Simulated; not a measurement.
**BN (F-43m): refractive index against wavelength**

The refractive index of BN (F-43m) below the direct gap (8.83 eV on the mesh) is read from one computed spectrum, n = √(Re ε).

Symmetry: F-43m, No. 216, cubic system. Conventional cell: a = 3.615 Å, b = 3.615 Å, c = 3.615 Å, α = 90.00°, β = 90.00°, γ = 90.00°. N on site c is surrounded by 4 B at 1.57 Å. B on site a is surrounded by 4 N at 1.57 Å.

Method: PBE, independent particles, k-mesh 12×12×12 with interpolation inside its cells, Gaussian parameter 0.1 eV.

Launch of the response step: `dft run input.yaml --threads 4 --pin off --max-ram 8192MiB --backend cpu --events-out ev --progress --plain --runs-dir out`. The run took 10 s, on 4 threads of Intel(R) Xeon(R) Processor @ 2.50GHz (Skylake/Cascade Lake), on a shared host.

```
wavelength (nm)  photon energy E (eV)       n
            532                 2.331  2.2008
            450                 2.755  2.2137
            405                 3.061  2.2246
            365                 3.397  2.2382
            308                 4.025  2.2691
            266                 4.661  2.3084
            248                 4.999       ?
```

In the single-oscillator model n² − 1 = E₀E_d/(E₀² − E²), so 1/(n² − 1) = E₀/E_d − E²/(E₀E_d) is linear in E².

Working, on the rows shown:

| x = E² (eV²) | y = 1/(n² − 1) |
| --- | --- |
| 5.43137 | 0.260178 |
| 7.59115 | 0.25638 |
| 9.37179 | 0.253239 |
| 11.5384 | 0.249405 |
| 16.2043 | 0.241033 |
| 21.7255 | 0.231016 |

Means: x̄ = 11.977, ȳ = 0.24854. Σ(x − x̄)(y − ȳ) = -0.3258, Σ(x − x̄)² = 182. Slope = -0.3258 / 182 = -0.00179; intercept = ȳ − slope · x̄ = 0.26998. Turned back into n, the line misses the rows shown by at most 0.0003.

Question: What does the fit predict for the withheld row, and how well does it do?

Answer: At x = 24.994 the line gives y = 0.22524, that is 2.3323. The run gave 2.3334, so the extrapolation is off by 0.0011, 0.8 % of the range in the table.

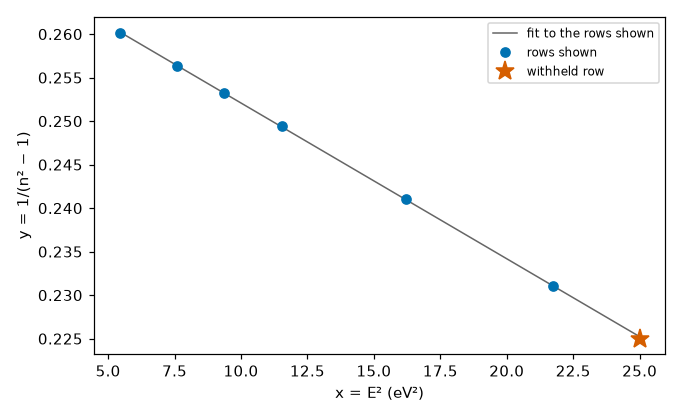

Refitted with all rows, the slope is -0.001799 and the intercept 0.27007. These give E₀ = √(intercept/−slope) = 12.25 eV and E_d = E₀/intercept = 45.4 eV; E₀ is 1.4 times the direct gap. The electronic limit at long wavelengths, without lattice vibrations, is n = √(1 + 1/intercept) = 2.169. Excitons are left out and so are local fields; PBE gaps are as a rule too small.

[Logs are printed without paths, hosts, clocks, repeated set-up lines and the standing remarks that a program may print on its own settings, such as how far it seeks lower states.]
